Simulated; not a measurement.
# NbP: density of states, PBE and r²SCAN

NbP (space group I4₁md, No. 109), with a = 3.350 Å and c = 11.480 Å. The same cell was run with PBE and r²SCAN. Each set counts from its own Fermi level. Curves are smoothed (Gaussian, σ = 0.1 eV).

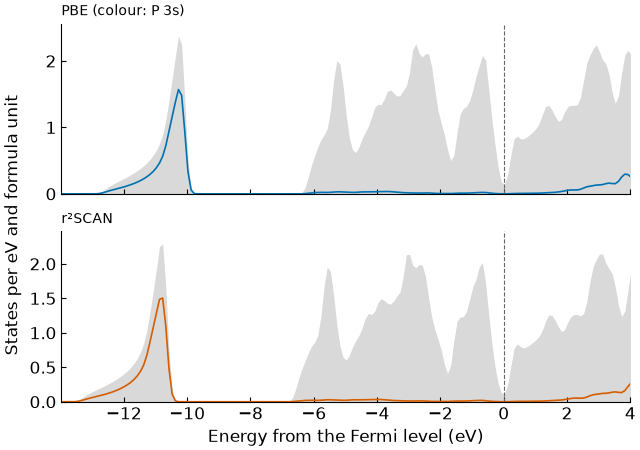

Means are taken over the group of filled bands that holds most of a shell.

| level | states at the Fermi level (per eV and formula unit) | mean energy of filled P 3s (eV) | mean energy of filled P 3p (eV) | mean energy of filled Nb 4d (eV) |
| --- | --- | --- | --- | --- |
| PBE | 0.045 | −10.63 | −3.55 | −2.46 |
| r²SCAN | 0.041 | −11.22 | −3.79 | −2.62 |

Counted from the Fermi level, the filled P 3s states lie at −10.63 eV on average with PBE and at −11.22 eV with r²SCAN.

Values given without a source come from calculations.

Wall times of the underlying runs (SCF, bands and DOS, NbP, 4 atoms, k-mesh 10×10×10, dense mesh 18×18×18), all on 2 threads of Intel Xeon Platinum 8488C (Sapphire Rapids), shared host:

| level | cutoff | wall time |
| --- | --- | --- |
| PBE | 420 eV | 34 s |
| r2SCAN | 500 eV | 49 s |
